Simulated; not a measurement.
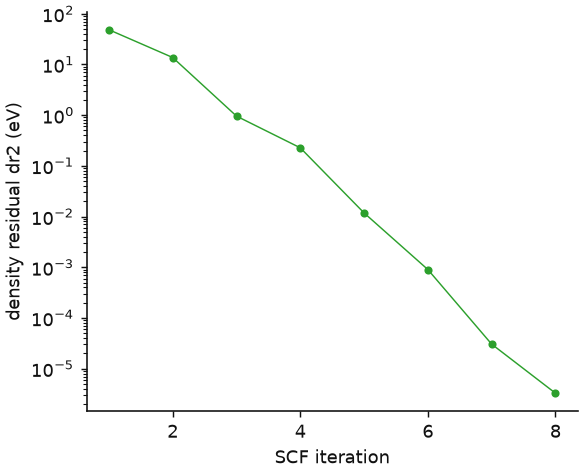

The plot shows the SCF iterations of a calculation: density residual dr2.

Al2Cu (6 atoms in the cell), run with an electronic-structure code.

```
crystal:
  lattice:
    - [4.0841721965, 0.0, 0.0]
    - [0.0, 4.0841721965, 2.8463947513]
    - [0.0, -4.0841721965, 2.8463947513]
  atoms:
    - { symbol: Al, position: [0.5, 0.7255152341, 0.7744847659] }
    - { symbol: Al, position: [0.5, 0.2744847659, 0.2255152341] }
    - { symbol: Al, position: [0.0, 0.5, 0.0] }
    - { symbol: Al, position: [0.0, 0.0, 0.5] }
    - { symbol: Cu, position: [0.0, 0.0, 1.0] }
    - { symbol: Cu, position: [0.0, 0.5, 0.5] }
kpoints:
  mp_grid: { grid: [12, 10, 10] }
hamiltonian:
  xc: pbesol
  pseudopotentials: { kind: nc, accuracy: standard }
scf:
  occupations: { method: tetrahedron }
output:
  forces: true
  eigenvalues: true
  stress: true
```

Launched with:
```bash
dft run input.yaml --threads 2 --pin off --max-ram 5120MiB --backend cpu --events-out ev --progress --plain --runs-dir out
```

**Did the calculation converge?**

It did not finish: the time limit cut it off after 8 iterations. The residual is still falling at the last step (down to 3 × 10⁻⁶).

Cost: the run behind this (6 atoms in its input) was stopped at its time limit after 91 s of wall time on 2 threads of Arm Neoverse V1, with a peak memory of 1.8 GiB. The host was shared, and the program was a development build.
